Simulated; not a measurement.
# Run report: Al$_{3}$Cu$_{2}$, single-point calculation

Al$_{3}$Cu$_{2}$ (10 atoms in the cell), computed with DFT PBE, scalar-relativistic, plane waves, PAW, no spin polarisation.

The structure derives from a Materials Project entry. It belongs to a series of runs on one base structure; here: the crystal opened by -0.15 A across the cut. Figures and captions count atoms from 1; the log counts them from 0 in places.

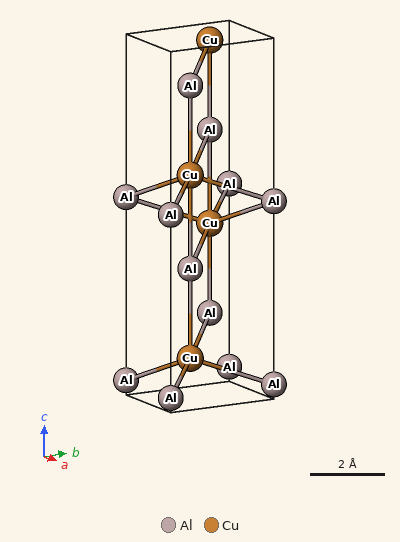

Fig. 1: The input geometry (ball-and-stick view of the cell of the calculation, set on other vectors, seen slightly off an axis). An atom can appear more than once, as a periodic image.

**Input**
```yaml
crystal:
  lattice:
    - [-2.071326167, -3.5876421603, 0.0]
    - [2.071326167, -3.5876421603, 0.0]
    - [0.0, 0.0, 9.9305450924]
  atoms:
    - { symbol: Al, position: [0.0, 0.0, 0.0405534412] }
    - { symbol: Al, position: [0.0, 0.0, 0.5481058967] }
    - { symbol: Al, position: [0.6666666667, 0.6666666667, 0.7263529873] }
    - { symbol: Al, position: [0.6666666667, 0.6666666667, 0.2188005318] }
    - { symbol: Al, position: [0.3333333333, 0.3333333333, 0.8774112616] }
    - { symbol: Al, position: [0.3333333333, 0.3333333333, 0.3698588061] }
    - { symbol: Cu, position: [0.6666666667, 0.6666666667, 0.9745388078] }
    - { symbol: Cu, position: [0.6666666667, 0.6666666667, 0.4669863523] }
    - { symbol: Cu, position: [0.3333333333, 0.3333333333, 0.6292254411] }
    - { symbol: Cu, position: [0.3333333333, 0.3333333333, 0.1216729856] }
basis:
  ecutwfc: 420
kpoints:
  mp_grid: { grid: [13, 13, 5] }
hamiltonian:
  xc: pbe
scf:
  occupations: { method: gaussian, width: 0.15 }
output:
  forces: true
  stress: true
  eigenvalues: true
  write_density: true
  write_potential: true
  elf: true
  volumetric_format: npy
```

Hardware: 2 threads of AMD EPYC (Zen 3), 24 GiB of memory available, shared host.

Run as:
```bash
dft run input.yaml --threads 2 --pin off --max-ram 5120MiB --backend cpu --events-out ev --progress --plain --runs-dir out
```

**Log**
```
Engine: dft, x86_64-unknown-linux-gnu
Pseudopotentials: kind: paw
Pseudopotential: Al, paw, valence charge 3, recommended cutoff 420 eV (normal), Al.paw
Pseudopotential: Cu, paw, valence charge 19, recommended cutoff 420 eV (normal), Cu.paw
Functional definition: PBE
  parameter kappa = 0.804
  parameter beta = 0.06672455060314922
  exchange = pbe_x(kappa = kappa, mu = beta*pi^2/3)
  correlation = pbe_c(beta = beta)
Crystal: 10 atoms, lattice volume = 147.591 Å³
Basis set: ecut = 420 eV, 2841 PW (Γ), exchange–correlation on 60×60×144 points (8 copies of the dense FFT grid, shifted against one another)
Bands: 57, of which v1, the nominal top of the filled ones, is band 47 counted from 1 (46 counted from 0)
Symmetry: 6 space group operations
Space group: P3m1 (ITA 156), of the structure as read, at distance tolerance 5.3e-5 Å
k-points: 91 of 845 (time reversal used)
Non-local potential: Al, projectors of the file, l = 0: 2, l = 1: 2, l = 2: 1
Non-local potential: Cu, projectors of the file, l = 0: 3, l = 1: 2, l = 2: 3, l = 3: 1
PAW form: soft (Blöchl's): semilocal exchange-correlation on the pseudo side does not see the compensation charge
PAW one-centre angular grid: Al, 110 points (default); XC on 64 Gauss nodes
PAW one-centre angular grid: Cu, 590 points (default); XC on 64 Gauss nodes
Initial density: superposition of atomic densities (neutral atoms: chi_scale 0, normalization atom), corrected by the library's trained network
Initial wavefunctions: pseudopotential atomic-orbital guess
Functional: x = pbe(κ = 0.804, μ = 0.2195149727645171), c = pbe(β = 0.06672455060314922)
SCF iter   1: F=—  HF=-29727.268100 eV  |F-HF|=—  |Δ(HF+E_count)|=         —  Δρ=2.61e-3  dr2=2.29e-2  ethr=1.77e-3  ⟨swp⟩=10.5  Hψ=24027  notcnv=0  defer=1
preconditioner: auto → Kerker (q_TF=auto, 2.531 Å⁻¹)  [metal: Δε(μ)=0.033 eV  Ē_g=7.249 eV  σ=0.150 eV  W_gap=0.12  n_scr=36 (ndim 8)  ℏωp=24.1 eV  f_vac=0.001  D(μ)=2.60/eV (n_scr^D=10)]
SCF iter   2: F=—  HF=-29727.267397 eV  |F-HF|=—  |Δ(HF+E_count)|=   7.02e-4  Δρ=1.50e-3  dr2=1.02e-2  ethr=2.44e-5  ⟨swp⟩=1.9  Hψ=6779  notcnv=0  defer=3
SCF iter   3: F=—  HF=-29727.266085 eV  |F-HF|=—  |Δ(HF+E_count)|=   1.31e-3  Δρ=1.34e-3  dr2=3.66e-3  ethr=1.09e-5  ⟨swp⟩=2.6  Hψ=7360  notcnv=0  defer=3
SCF iter   4: F=—  HF=-29727.265524 eV  |F-HF|=—  |Δ(HF+E_count)|=   5.61e-4  Δρ=3.66e-4  dr2=3.56e-4  ethr=3.89e-6  ⟨swp⟩=2.1  Hψ=6858  notcnv=0  defer=3
SCF iter   5: F=—  HF=-29727.265519 eV  |F-HF|=—  |Δ(HF+E_count)|=   5.33e-6  Δρ=1.49e-4  dr2=3.93e-5  ethr=3.78e-7  ⟨swp⟩=2.0  Hψ=7474  notcnv=0  defer=3
SCF iter   6: F=—  HF=-29727.265610 eV  |F-HF|=—  |Δ(HF+E_count)|=   9.14e-5  Δρ=8.13e-5  dr2=6.79e-6  ethr=4.18e-8  ⟨swp⟩=2.0  Hψ=7454  notcnv=0  defer=3
SCF iter   7: F=—  HF=-29727.265613 eV  |F-HF|=—  |Δ(HF+E_count)|=   3.08e-6  Δρ=6.70e-5  dr2=4.20e-6  ethr=7.22e-9  ⟨swp⟩=2.0  Hψ=7442  notcnv=0  defer=3
SCF iter   8: F=—  HF=-29727.265613 eV  |F-HF|=—  |Δ(HF+E_count)|=   3.09e-7  Δρ=1.99e-5  dr2=4.39e-7  ethr=4.46e-9  ⟨swp⟩=2.0  Hψ=8772  notcnv=0  defer=3
SCF iter   9: F=-29727.265613 eV  HF=-29727.265613 eV  |F-HF|=1.68e-8  |Δ(HF+E_count)|=   4.03e-8  Δρ=4.19e-6  dr2=3.78e-8  ethr=1.06e-10  ⟨swp⟩=14.0  Hψ=36252  notcnv=0
SCF 1 converged in 9 iterations: F = -29727.265613 eV  dr2 = 3.78e-8
  greatest PAW one-centre occupation: 1.000 electrons in one spin orbital (limit 2), on the Cu atom at site 7 (counted from 0), in its partial waves of l = 0
```

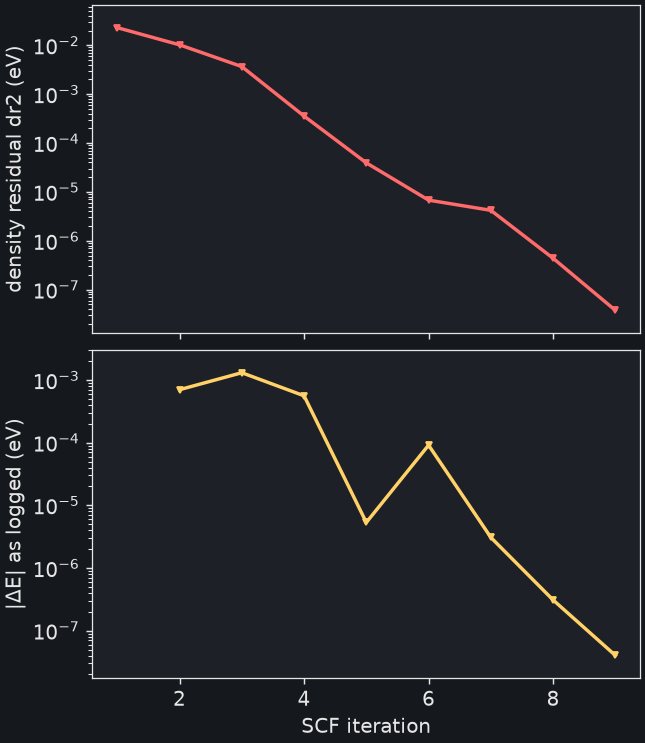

Fig. 2: Convergence of the self-consistent field: density residual dr2 and size of the energy change against the SCF iteration. The residual falls at every step.

```
SCF converged after 9 iterations
Free energy (F): -29727.265613 eV
Harris-Foulkes:  -29727.265613 eV  (|F-HF|=1.68e-8)
Internal energy: -29727.236119 eV  (E = F + TS)
E sigma→0 (E₀):  -29727.250866 eV
Entropy (-TS):   -0.029494 eV (-2.949 meV/atom)
Fermi energy:    11.111887 eV
--- Per-component energies (eV) ---
  E_band       = -1878.930030
  E_kinetic    = 1340.461207
  E_local      = -23410.987635  (includes V_loc(G=0)·N_el)
  E_nonlocal   = 1597.766319
  E_hartree    = 10516.343162
  E_xc         = -601.750674
  E_vxc        = -643.046117  (∫ρ·V_xc dr)
  E_paw        = -9437.308782  (= ΣΔE_a)
  E_vpaw       = -1795.799674  (= ΣTr[D̂ρ^β])
  E_aug_tail   = 0.001127  (compensation charges beyond the density's cutoff)
  E_ewald      = -9731.760842
  E_smearing   = -0.029494  (= −TS)
  E_closure    = -0.000000  (closes the sum)
  Σ components = -29727.265613   (vs F -29727.265613, Δ=0.00e0)
--- Forces (eV/Å), atoms counted from 1 ---
  atom   1  Al     0.00000000     0.00000000     0.21669913
  atom   2  Al    -0.00000000     0.00000000    -0.00170519
  atom   3  Al     0.00000000    -0.00000000    -0.10938282
  atom   4  Al     0.00000000     0.00000000     0.61052561
  atom   5  Al     0.00000000     0.00000000    -0.73868073
  atom   6  Al    -0.00000000     0.00000000     0.05637662
  atom   7  Cu    -0.00000000     0.00000000    -0.49578520
  atom   8  Cu     0.00000000     0.00000000     0.01235129
  atom   9  Cu     0.00000000    -0.00000000    -0.01623850
  atom  10  Cu     0.00000000    -0.00000000     0.46584157
  max |Σ_I F_I| component: 1.77e-6 eV/Å
--- Stress (GPa, compression-positive) ---
        0.868873       0.000000       0.000000
        0.000000       0.868873      -0.000000
        0.000000       0.000000       3.934234
  P = ⅓ Tr σ = 1.8907 GPa (18.907 kbar)
--- Band table (eV; the first three rows and the last of 91) ---
  k-point 0: bands = ["-103.2905", "-103.1938", "-103.0498", "-103.0463", "-60.6515", "-60.6411", "-60.6411", "-60.5726", "-60.5360", "-60.5360", "-60.4128", "-60.4061", "-60.4018", "-60.4018", "-60.3956", "-60.3956", "-0.0862", "0.9873", "2.0608", "4.7835", "5.3300", "5.6439", "5.6439", "5.8107", "5.9460", "5.9460", "6.0162", "6.0162", "6.3080", "6.3080", "6.7142", "6.7142", "6.7647", "6.9254", "6.9254", "6.9622", "6.9622", "7.1492", "7.1492", "7.5737", "7.6073", "10.8228", "10.8228", "12.2450", "12.2450", "12.3631", "12.3631", "12.3666", "12.3666", "12.9983", "13.3684", "13.4121", "13.4121", "13.6565", "13.7685", "14.1656", "14.3308"]
  k-point 1: bands = ["-103.2905", "-103.1938", "-103.0498", "-103.0463", "-60.6515", "-60.6411", "-60.6411", "-60.5726", "-60.5360", "-60.5360", "-60.4128", "-60.4061", "-60.4018", "-60.4018", "-60.3956", "-60.3956", "-0.0347", "0.7907", "2.3635", "4.4025", "5.4659", "5.6449", "5.6449", "5.8044", "5.9421", "5.9421", "6.0188", "6.0188", "6.3071", "6.3071", "6.7247", "6.7247", "6.7642", "6.8932", "6.8932", "6.9831", "6.9831", "7.1407", "7.1511", "7.1511", "8.4000", "10.8856", "10.8856", "11.8459", "11.8459", "12.0946", "12.3626", "12.3626", "12.6563", "12.6563", "13.3803", "13.5589", "13.5589", "13.5773", "13.8043", "14.2170", "14.6126"]
  k-point 2: bands = ["-103.2905", "-103.1938", "-103.0498", "-103.0463", "-60.6515", "-60.6411", "-60.6411", "-60.5726", "-60.5360", "-60.5360", "-60.4128", "-60.4061", "-60.4018", "-60.4018", "-60.3956", "-60.3956", "0.0976", "0.4986", "2.9849", "3.7091", "5.5747", "5.6467", "5.6467", "5.7906", "5.9362", "5.9362", "6.0227", "6.0227", "6.3054", "6.3054", "6.7483", "6.7483", "6.7627", "6.8514", "6.8514", "6.9692", "7.0003", "7.0003", "7.1542", "7.1542", "9.4962", "10.7676", "11.0577", "11.0577", "11.4521", "11.4521", "12.4330", "12.4330", "12.6533", "12.6533", "13.4090", "13.5180", "13.8866", "14.0749", "14.1167", "14.1167", "14.9088"]
  k-point 90: bands = ["-103.2905", "-103.1938", "-103.0497", "-103.0464", "-60.6516", "-60.6413", "-60.6412", "-60.5724", "-60.5361", "-60.5360", "-60.4124", "-60.4085", "-60.4025", "-60.3987", "-60.3967", "-60.3950", "3.1384", "3.5295", "3.7788", "4.0751", "4.1692", "4.3807", "5.3866", "5.6179", "5.7762", "5.8804", "5.9236", "6.0715", "6.3805", "6.4479", "6.5133", "6.5455", "6.5910", "6.6370", "6.7882", "6.8813", "6.9052", "6.9407", "6.9899", "7.0207", "7.0573", "7.2169", "7.5679", "7.8913", "7.9354", "8.3665", "9.2915", "9.8055", "12.7133", "13.2740", "13.8037", "13.9424", "14.5522", "14.7806", "15.4828", "15.7108", "15.8086"]
```

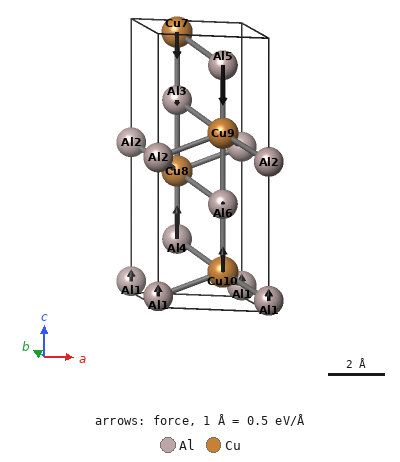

Fig. 3: Forces on the atoms as black arrows (ball-and-stick view of the cell of the calculation, set on other vectors, seen slightly off an axis; atoms are numbered from 1 in the order of the input); the smallest are left out. The largest act on Al5 (0.74 eV/Å); Al4 (0.61 eV/Å); Cu7 (0.50 eV/Å); Cu10 (0.47 eV/Å). The geometry is not a stationary point of this energy.

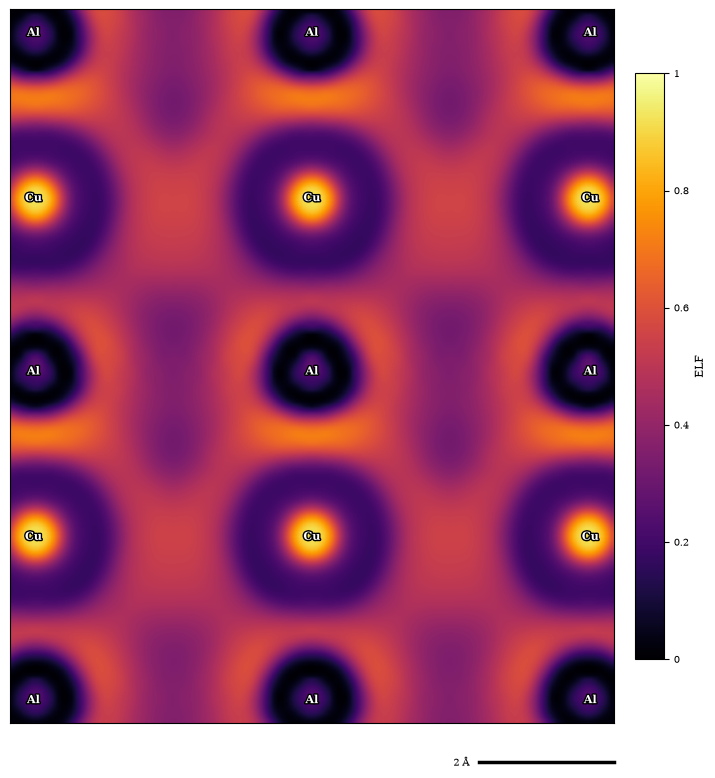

Fig. 4: Electron localisation function on the (100) plane of the conventional cell. The section cuts through Al and Cu sites. Al–Cu (2.43 Å): the ELF is about 0.40 at the midpoint, as expected for metallic bonding. Al–Cu (2.46 Å): the ELF peaks at about 0.70 between the atoms. Al–Cu (2.58 Å): the ELF is about 0.35 at the midpoint, which marks nearly free electrons, as in a simple metal. The strong features right at Cu lie inside the PAW spheres (semicore, d or f shells) and say nothing about bonding. Core electrons are frozen (PAW), so the fields are smoothed inside the atomic spheres.

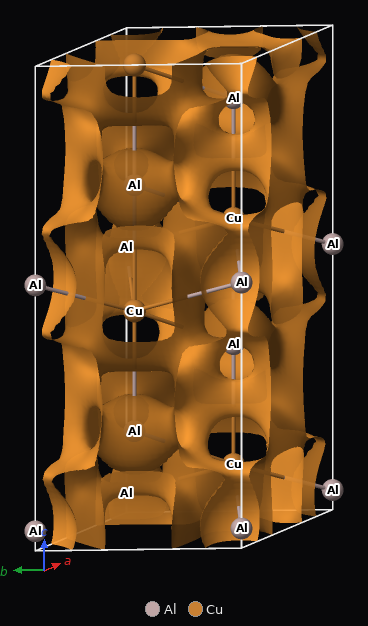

Fig. 5: Isosurface of the ELF at 0.45 (orange), seen at an oblique angle. Core shells and regions of very low density are left out. Sticks mark near contacts. The outline is the cell set on symmetry axes. Values along the shortest contacts: Al–Cu (2.43 Å): the ELF is about 0.40 at the midpoint, as expected for nearly free electrons, as in a simple metal.

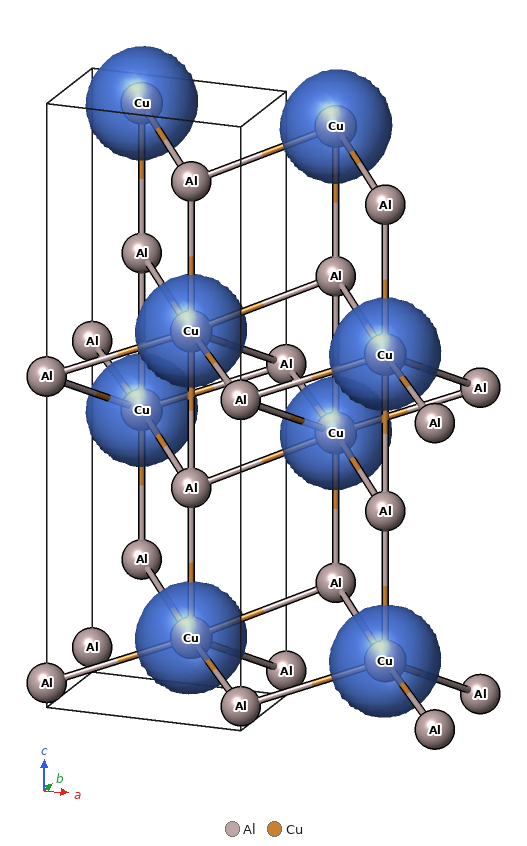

Fig. 6: Isosurface of the valence electron density at 0.6 e/Å³ (blue), seen slightly off an axis. Sticks mark near contacts. The outline is the cell set on symmetry axes. At this value the density breaks into separate islands; it holds about 70 % of the electrons treated as valence (semicore included). It is pinched off along the Al–Cu (2.43 Å), Al–Cu (2.48 Å), Al–Cu (2.52 Å) and Al–Cu (2.58 Å) contacts. On the grid the lowest density along these lines, outside the cores, is 0.26 e/Å³ (Al–Cu, 2.43 Å), 0.26 e/Å³ (Al–Cu, 2.48 Å), 0.25 e/Å³ (Al–Cu, 2.52 Å) and 0.2 e/Å³ (Al–Cu, 2.58 Å).

**Summary**

```json
{"quantity": "outcome", "value": "converged"}
{"quantity": "space group (tolerance 0.01 Å)", "value": "P3m1 (156)"}
{"quantity": "electrons treated", "value": "94"}
{"quantity": "free energy", "value": "−29727.2656 eV"}
{"quantity": "Fermi energy", "value": "11.112 eV"}
{"quantity": "gap on the k-point mesh", "value": "none (metallic)"}
{"quantity": "pressure", "value": "1.89 GPa"}
{"quantity": "largest force (length of the vector)", "value": "0.739 eV/Å"}
{"quantity": "wall time", "value": "44 s (CPU time 87 s)"}
{"quantity": "peak memory", "value": "0.82 GiB"}
```
